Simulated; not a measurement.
**LuZn (Pm-3m): single point in Python**

What energy and properties does LuZn (Pm-3m) have at the given structure? Aim: a single point, for LuZn (Pm-3m), run from a script.

Computed with an electronic-structure code, driven from Python. Level of theory: DFT LDA, plane waves, PAW.

## 1. The structure

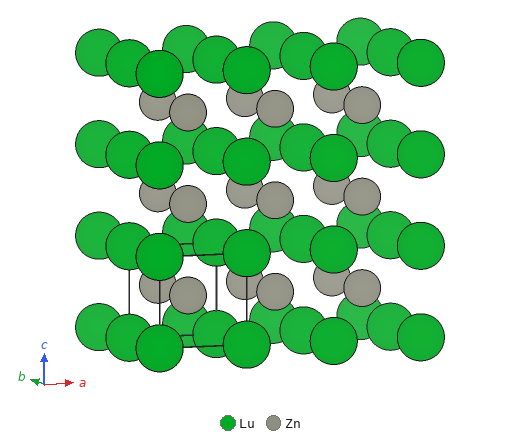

The starting structure, viewed slightly off an axis; lutetium green, zinc grey. 3×2×3 cells are drawn. Atoms on cell faces are repeated.

No structure file is read: the coordinates are typed or built in the script.

## 2. Script

scf.py reads:

```python
# -*- coding: utf-8 -*-
'''Single point of LuZn.'''

from pathlib import Path
import warnings

import dft as az
import matplotlib.pyplot as plt
import numpy as np

warnings.simplefilter('ignore', az.DeckWarning)

crystal = (
    az.Lattice.from_parameters(3.491, 3.491, 3.491, alpha=90.0, beta=90.0, gamma=90.0)
    .atom('Lu', [0.0, 0.0, 0.0])
    .atom('Zn', [0.5, 0.5, 0.5])
)

# settings of the run
job = (
    crystal.calculation()
    .kpoints(mesh=(8, 8, 8))
    .basis(20 * az.Ha)
    .scf(lower_state_search='off')
    .occupations(az.OccupationsMethod.FERMI_DIRAC, width=0.05)
    .functional('LDA')
    .density_of_states(energy_step=0.05, method='tetrahedron')
    .populations()
    .band_table()
    .density()
)
res = job.run()
rep = res.report

for key in ('converged', 'n_iterations', 'n_electrons', 'n_kpoints', 'n_pw', 'n_symmetry_ops', 'free_energy_ev', 'fermi_energy_ev'):
    print(f'{key:18s} {rep[key]}')

dos = res.density_of_states()
energy = np.asarray(dos.energies_ev) - dos.fermi_ev
fig, ax = plt.subplots(figsize=(5, 3.2))
for spin, channel in enumerate(dos.channels):
    ax.plot(energy, (-1) ** spin * np.asarray(channel.g_bin_mean_per_ev), lw=1)
ax.axvline(0, color='k', ls=':')
ax.set(xlim=(-6, 4), xlabel='E - E_F (eV)', ylabel='states/eV', title='LuZn')
fig.tight_layout()
fig.savefig('dos.png', dpi=100)
print('states below E_F:', round(float(np.interp(0.0, energy, dos.spin_summed_integrated)), 3))

files = Path(res.write_results('tables'))
print((files / 'populations.tsv').read_text())

gap = None if 'band_edges_ev' not in rep else rep['band_edges_ev'][1] - rep['band_edges_ev'][0]
print('gap on the k mesh:', 'none reported' if gap is None else f'{gap:.3f} eV')

print(job.to_yaml())

rho = res.density()
total = sum(ch.density_e_per_ang3 for ch in rho.channels[:2]) if len(rho.channels) < 3 else rho.channels[0].density_e_per_ang3
print('grid', rho.dims, 'electrons', round(float(total.mean() * rho.cell_volume_ang3), 4))
print(f'density range {total.min():.4f} to {total.max():.4f} e/A^3')
print(np.array2string(total[:: max(rho.dims[0] // 8, 1), :: max(rho.dims[1] // 8, 1), 0], precision=3, suppress_small=True))
```

## 3. Running it

Run with:

```
python scf.py
```

Standard output:

```text
converged          True
n_iterations       8
n_electrons        37.0
n_kpoints          35
n_pw               1237
n_symmetry_ops     48
free_energy_ev     -17739.854786571326
fermi_energy_ev    13.000273347658128
states below E_F: 37.045
# site	symbol	l	j	q
# orbitals = lowdin
# n_electrons = 37.000000
# spilling = 0.012121
# projection_atom_Lu: [Kr 4d10] 4f14 5s2 5p6 5d1 6s2
0	Lu	0_5S	-	1.984269
0	Lu	0_6S	-	0.914451
0	Lu	1_5P	-	5.986798
0	Lu	2_5D	-	2.705946
0	Lu	3_4F	-	13.993079
1	Zn	0_4S	-	1.035333
1	Zn	2_3D	-	9.931658

gap on the k mesh: none reported
crystal:
  lattice:
    a: 3.491
    b: 3.491
    c: 3.491
    alpha: 90.0
    beta: 90.0
    gamma: 90.0
  atoms:
    - { symbol: Lu, position: [0.0, 0.0, 0.0] }
    - { symbol: Zn, position: [0.5, 0.5, 0.5] }
basis:
  ecutwfc: 544.22772491976
kpoints:
  mp_grid:
    grid: [8, 8, 8]
hamiltonian:
  xc: lda
scf:
  lower_state_search: "off"
  occupations:
    method: fermi_dirac
    width: 0.05
output:
  write_density: true
  populations: true
  dos:
    de: 0.05
    method: tetrahedron
  eigenvalues: true

grid (27, 27, 27) electrons 37.0
density range 0.1014 to 47.4998 e/A^3
[[47.5   19.509  2.264  0.252  0.107  0.107  0.252  2.264 19.509]
 [19.509  8.859  1.26   0.204  0.109  0.109  0.204  1.26   8.859]
 [ 2.264  1.26   0.351  0.144  0.114  0.114  0.144  0.351  1.26 ]
 [ 0.252  0.204  0.144  0.124  0.122  0.122  0.124  0.144  0.204]
 [ 0.107  0.109  0.114  0.122  0.128  0.128  0.122  0.114  0.109]
 [ 0.107  0.109  0.114  0.122  0.128  0.128  0.122  0.114  0.109]
 [ 0.252  0.204  0.144  0.124  0.122  0.122  0.124  0.144  0.204]
 [ 2.264  1.26   0.351  0.144  0.114  0.114  0.144  0.351  1.26 ]
 [19.509  8.859  1.26   0.204  0.109  0.109  0.204  1.26   8.859]]
```

It took 2.2 s on 1 thread, shared host.

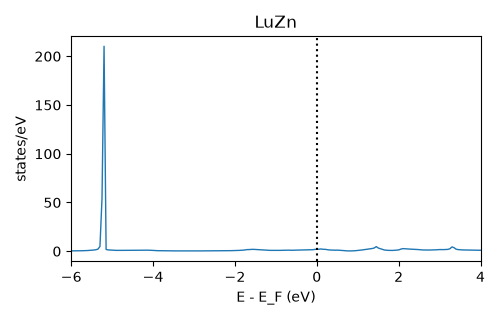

dos.png, as the script drew it.

## 4. The run's own record

The report of the run holds:

```tsv
item	value
SCF cycles in all	8
k-points solved	35
plane waves	1237
bands	23
valence electrons	37
free energy (eV)	-17739.85479
Fermi level (eV)	13.000
```

## 5. The density of states that the run wrote

From dos.tsv among the run's results, states per cell in windows of 2 eV from the Fermi level (on a coarse mesh the curve is spiky, and it ends where the bands solved end):

```tsv
from	to	states
-10	-8	0.00
-8	-6	10.35
-6	-4	15.29
-4	-2	0.89
-2	0	2.47
0	2	3.00
2	4	3.51
4	6	2.19
```

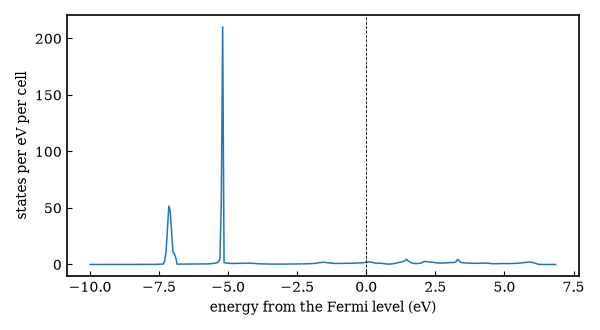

Density of states.

## 6. Results

```
       quantity                                value
    free energy  -17739.8548 eV (-8869.9274 eV/atom)
gap on the mesh                                 none
```

What this shows: The mesh shows no gap. What to keep in mind:
- The settings weren't tested for convergence.
- The count of states below the Fermi level is interpolated on the energy grid.
- The mesh is modest for a metal, so energies are good to some meV an atom at best, and derived values to several per cent.
- The zero of the levels is a convention of the potentials, so an absolute Fermi energy is no work function.
- Densities and potentials on the grid are those of the valence electrons, and inside the cores they hang on the potentials used.
- The structure is a deposited one; the phase is the one named, whichever is stable at ambient conditions.
- Gaps and levels are Kohn-Sham values on a finite set of k-points, without spin-orbit coupling.
- The computed bands are complete only to about 3.5 eV above the Fermi level; beyond that the density of states is undercounted.
